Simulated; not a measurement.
# Vibrational modes of CaB₆

CaB₆, cubic, space group Pm3̄m (No. 221), with a = 4.088 Å. Drawn are two of the zone-centre modes. The arrows give direction and relative size of each atom's displacement. Modes computed with LDA by linear response (a plane-wave cutoff of 420 eV and 10 × 10 × 10 k-points), at the computed lattice constants.

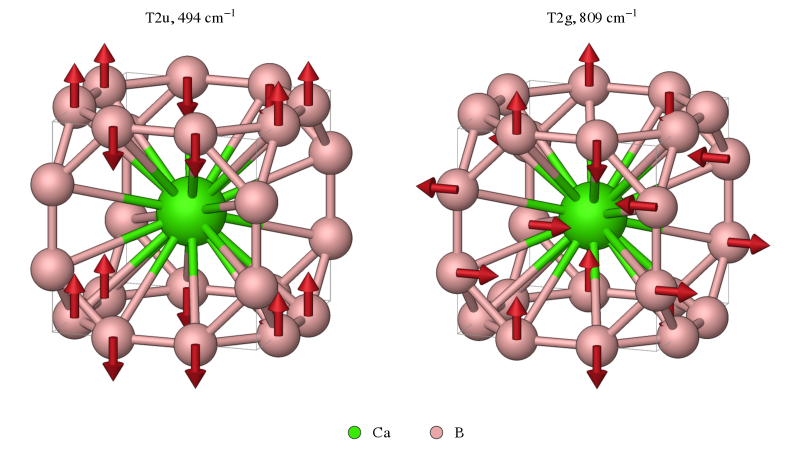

The T2u mode at 494 cm⁻¹ is threefold, so the motion can also point elsewhere; in it the Ca atom stays at rest and the B atoms move. The T2g mode at 809 cm⁻¹ is threefold, so the motion can also point elsewhere; in it the Ca atom stays at rest and the B atoms move.

Run time: 83 s on 4 threads of Intel Xeon at 2.50GHz (Skylake/Cascade Lake), shared host (DFPT phonons, LDA, CaB6, 7 atoms, k-mesh 10×10×10, cutoff 420 eV).
